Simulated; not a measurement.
# C3H12GeSi: trial inputs and their diagnosis

3 inputs were typed for C3H12GeSi. Each is run as it stands; the log then has to tell whether the result can be used.

Method: the settings change from run to run; program: unnamed code, Gaussian basis.

## Step 1: The relaxed structure

The geometry comes from an earlier relaxation with PBE0-D4 in a triple-zeta def2 set; it is a stationary point, not always the lowest conformer.

SMILES `C[Si](C)(C)[GeH3]`, 17 atoms, charge 0, spin multiplicity 1.

Atoms are counted from 1 here; the program's logs count them from 0.

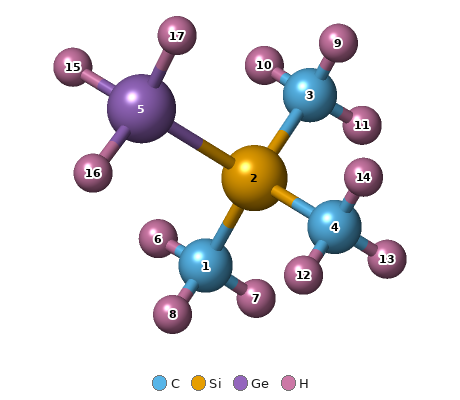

The geometry (carbon blue, silicon amber, germanium purple, hydrogen pink); atoms are numbered from 1 in the order of the file.

Coordinates:

```
C    -0.79905    0.33884   -1.72837
Si    0.07922   -0.06920   -0.12110
C     1.83065    0.60339   -0.15918
C     0.11178   -1.92752    0.13750
Ge   -1.10175    0.94513    1.68782
H    -0.83769    1.41789   -1.89606
H    -0.27559   -0.11477   -2.57537
H    -1.82470   -0.03801   -1.72636
H     2.35947    0.38431    0.77158
H     1.83604    1.68671   -0.30189
H     2.39526    0.15290   -0.98105
H    -0.89923   -2.34073    0.17051
H     0.64911   -2.41766   -0.67995
H     0.61241   -2.18871    1.07297
H    -1.17285    2.47886    1.53844
H    -2.55375    0.43348    1.78557
H    -0.42852    0.65459    3.04505
```

## Step 2: Attempt 1

The input, in.yaml:

```yaml
crystal:
  periodic: [false, false, false]
  atoms:
    - {symbol: C, position_ang: [-0.479432, 0.237188, -1.037025]}
    - {symbol: Si, position_ang: [0.047530, -0.048438, -0.072658]}
    - {symbol: C, position_ang: [1.098391, 0.422371, -0.095509]}
    - {symbol: C, position_ang: [0.078244, -1.349260, 0.096247]}
    - {symbol: Ge, position_ang: [-0.771226, 0.567079, 1.181476]}
    - {symbol: H, position_ang: [-0.586381, 0.850734, -1.327243]}
    - {symbol: H, position_ang: [-0.192912, -0.080341, -1.545224]}
    - {symbol: H, position_ang: [-1.094819, -0.026606, -1.035817]}
    - {symbol: H, position_ang: [1.651631, 0.269014, 0.540107]}
    - {symbol: H, position_ang: [1.101626, 1.012024, -0.211321]}
    - {symbol: H, position_ang: [1.676679, 0.091742, -0.588628]}
    - {symbol: H, position_ang: [-0.539538, -1.404438, 0.102305]}
    - {symbol: H, position_ang: [0.454375, -1.692359, -0.475965]}
    - {symbol: H, position_ang: [0.367448, -1.313228, 0.643780]}
    - {symbol: H, position_ang: [-0.820997, 1.487315, 0.923063]}
    - {symbol: H, position_ang: [-1.532252, 0.303437, 1.071341]}
    - {symbol: H, position_ang: [-0.299967, 0.458211, 1.827032]}
basis:
  gaussian: {orbitals: def2-TZVP}
hamiltonian: {xc: {name: HSE06}, dispersion: d3bjatm}
scf: {lower_state_search: full}
```

Launch:

```sh
$ dft run in.yaml --threads 4 --pin off --events-out ev --progress --plain --max-ram 11315MiB
```

Output:

```text
Functional definition: HSE06
  name "HSE06"
  cite "Heyd, Scuseria & Ernzerhof, J. Chem. Phys. 118, 8207 (2003) doi:10.1063/1.1564060"
  cite "Krukau, Vydrov, Izmaylov & Scuseria, J. Chem. Phys. 125, 224106 (2006) doi:10.1063/1.2404663"
  cite "Heyd & Scuseria, J. Chem. Phys. 120, 7274 (2004) doi:10.1063/1.1668634"
  cite "Ernzerhof & Perdew, J. Chem. Phys. 109, 3313 (1998) doi:10.1063/1.476928"
  cite "Perdew, Burke & Ernzerhof, Phys. Rev. Lett. 77, 3865 (1996) doi:10.1103/PhysRevLett.77.3865"
  parent pbe
  parameter a = 0.25
  parameter omega = 0.11/bohr
  # The whole range is PBE's own exchange, as in plane waves. The composition of these papers is wPBEh.
  exchange = pbe_x - a*pbe_x_sr(omega) + a*exact_x_sr(omega)
  correlation = pbe_c
1737 factors; their error is unknown
105 factors; integrals over basis functions are off by at most 2.5e-7 eV
mean field evaluation 1: about -67473.3839 eV, gradient 1.8e2 eV
mean field evaluation 2: about -67261.0698 eV, gradient 3.1e2 eV
mean field evaluation 4: about -67528.6959 eV, gradient 1.9e1 eV
mean field evaluation 8: about -67529.2562 eV, gradient 3.8e-1 eV
mean field evaluation 16: about -67529.5592 eV, gradient 2.0e-4 eV
mean field -67529.55921893 eV, -2481.6655281164 hartree, gradient 5.6e-5 eV, S^2 0.000000; 0 other end points of the search recorded, 0 dependent functions left out
reference -67529.55926130 eV, -2481.6655296736 hartree; 38, 38 occupied and 212, 212 virtual orbitals, 1737 factors
Total energy: -67529.94177097 eV, -2481.6795866444 hartree
```

It took 4.2 s on 4 threads of Intel Xeon Platinum 8488C, shared host.

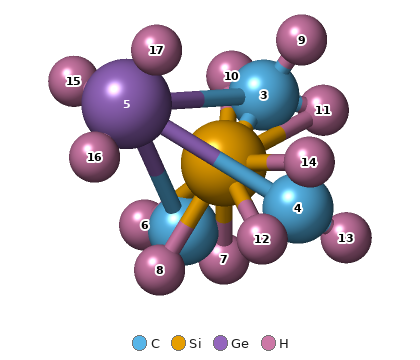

The geometry of this input.

What is wrong: It ended without an error, which proves nothing about the input. The geometry is squeezed well below its size. The shortest distance is 0.60 Å (C3–H10), against 1.09 Å in the relaxed molecule. Its energy is no property of the relaxed molecule. To mend it, use the relaxed coordinates.

## Step 3: Attempt 2

The input, in.yaml:

```yaml
crystal:
  periodic: [false, false, false]
  atoms:
    - {symbol: C, position_ang: [-0.799053, 0.338840, -1.728375]}
    - {symbol: Si, position_ang: [0.079217, -0.069197, -0.121096]}
    - {symbol: C, position_ang: [1.830651, 0.603387, -0.159182]}
    - {symbol: C, position_ang: [0.111777, -1.927515, 0.137496]}
    - {symbol: Ge, position_ang: [-1.101752, 0.945131, 1.687823]}
    - {symbol: H, position_ang: [-0.837687, 1.417889, -1.896062]}
    - {symbol: H, position_ang: [-0.275588, -0.114773, -2.575373]}
    - {symbol: H, position_ang: [-1.824698, -0.038008, -1.726361]}
    - {symbol: H, position_ang: [2.359472, 0.384306, 0.771581]}
    - {symbol: H, position_ang: [1.836044, 1.686707, -0.301887]}
    - {symbol: H, position_ang: [2.395256, 0.152904, -0.981046]}
    - {symbol: H, position_ang: [-0.899229, -2.340730, 0.170508]}
    - {symbol: H, position_ang: [0.649106, -2.417656, -0.679950]}
    - {symbol: H, position_ang: [0.612413, -2.188713, 1.072966]}
    - {symbol: Xx, position_ang: [-1.172853, 2.478858, 1.538438]}
    - {symbol: H, position_ang: [-2.553754, 0.433481, 1.785569]}
    - {symbol: H, position_ang: [-0.428524, 0.654587, 3.045054]}
basis:
  gaussian: {orbitals: cc-pVDZ}
hamiltonian: {xc: {name: PBEsol}, dispersion: d3bj}
output: {forces: true}
```

The command is unchanged.

Output:

```text
Error: YAML parse error: error: line 18 column 16: `Xx` is not an element symbol (H … Og, case-exact)
  --> <input>:18:16
   |
16 |     - {symbol: H, position_ang: [0.649106, -2.417656, -0.679950]}
17 |     - {symbol: H, position_ang: [0.612413, -2.188713, 1.072966]}
18 |     - {symbol: Xx, position_ang: [-1.172853, 2.478858, 1.538438]}
   |                ^ `Xx` is not an element symbol (H … Og, case-exact)
19 |     - {symbol: H, position_ang: [-2.553754, 0.433481, 1.785569]}
20 |     - {symbol: H, position_ang: [-0.428524, 0.654587, 3.045054]}
   |
```

It took 0.05 s on 4 threads of Intel Xeon Platinum 8488C, shared host.

**Diagnosis.** The program refused the input. An element symbol is wrong. Fix: correct the symbol.

## Step 4: Attempt 3

The input, in.yaml:

```yaml
crystal:
  periodic: [false, false, false]
  atoms:
    - {symbol: C, position_ang: [-0.799053, 0.338840, -1.728375]}
    - {symbol: Si, position_ang: [0.079217, -0.069197, -0.121096]}
    - {symbol: C, position_ang: [1.830651, 0.603387, -0.159182]}
    - {symbol: C, position_ang: [0.111777, -1.927515, 0.137496]}
    - {symbol: Ge, position_ang: [-1.101752, 0.945131, 1.687823]}
    - {symbol: H, position_ang: [-0.837687, 1.417889, -1.896062]}
    - {symbol: H, position_ang: [-0.275588, -0.114773, -2.575373]}
    - {symbol: H, position_ang: [-1.824698, -0.038008, -1.726361]}
    - {symbol: H, position_ang: [2.359472, 0.384306, 0.771581]}
    - {symbol: H, position_ang: [1.836044, 1.686707, -0.301887]}
    - {symbol: H, position_ang: [2.395256, 0.152904, -0.981046]}
    - {symbol: H, position_ang: [-0.899229, -2.340730, 0.170508]}
    - {symbol: H, position_ang: [0.649106, -2.417656, -0.679950]}
    - {symbol: H, position_ang: [0.612413, -2.188713, 1.072966]}
    - {symbol: H, position_ang: [-1.172853, 2.478858, 1.538438]}
    - {symbol: H, position_ang: [-2.553754, 0.433481, 1.785569]}
    - {symbol: H, position_ang: [-0.428524, 0.654587, 3.045054]}
basis:
  gaussian: {orbitals: ANO-RCC-VTZP}
total_charge: -1
magnetization: {spin_polarized: true, initial_magnetization: 1}
hamiltonian: {xc: {name: PBE1PBE}, dispersion: d4}
output: {forces: true}
```

The command is unchanged.

Output:

```text
Error: YAML parse error: error: line 25 column 19: hamiltonian.xc: no functional is named "PBE1PBE"; the names, which are not case-sensitive, are SVWN5, SPW92, PBE, PBE0, PBEsol, revPBE, revPBE0, RPBE, rPW86-PBE, HSE06, wPBEh, LC-wPBE, HISS, HF, BLYP, B3LYP, B3LYP5, BHLYP, CAM-B3LYP, r2SCAN, r2SCANh, r2SCAN0, r2SCAN50, B97, wB97, wB97X, wB97X-V, B97M-V, wB97M-V, B2PLYP, B2GP-PLYP, PBE0-DH, PBE-QIDH
  --> <input>:25:19
   |
23 | total_charge: -1
24 | magnetization: {spin_polarized: true, initial_magnetization: 1}
25 | hamiltonian: {xc: {name: PBE1PBE}, dispersion: d4}
   |                   ^ hamiltonian.xc: no functional is named "PBE1PBE"; the names, which are not case-sensitive, are SVWN5, SPW92, PBE, PBE0, PBEsol, revPBE, revPBE0, RPBE, rPW86-PBE, HSE06, wPBEh, LC-wPBE, HISS, HF, BLYP, B3LYP, B3LYP5, BHLYP, CAM-B3LYP, r2SCAN, r2SCANh, r2SCAN0, r2SCAN50, B97, wB97, wB97X, wB97X-V, B97M-V, wB97M-V, B2PLYP, B2GP-PLYP, PBE0-DH, PBE-QIDH
26 | output: {forces: true}
   |
```

Wall time 0.05 s (4 threads of Intel Xeon Platinum 8488C, shared host).

**Diagnosis.** The program refused the input. The method's name isn't one that the program takes here. It also asks for charge -1 and multiplicity 2, another species or state than the molecule above. Cure: name a functional that the program knows, and set charge and spin to those of the species named.

## Step 5: How the tries ended

```csv
attempt,level,ended,cause,time
1,HSE06/def2-TZVP,converged,the geometry is squeezed well below its size,4.2 s
2,PBEsol/cc-pVDZ,refused,an element symbol is wrong,0.05 s
3,PBE1PBE/ANO-RCC-VTZP,refused,the method's name isn't one that the program takes here,0.05 s
```

**Reading.** 1 converged, 2 refused. A refusal costs next to no computing time. The dangerous case is the input that converges on a wrong geometry, charge, spin, basis or grid: often only a look at the input shows it.
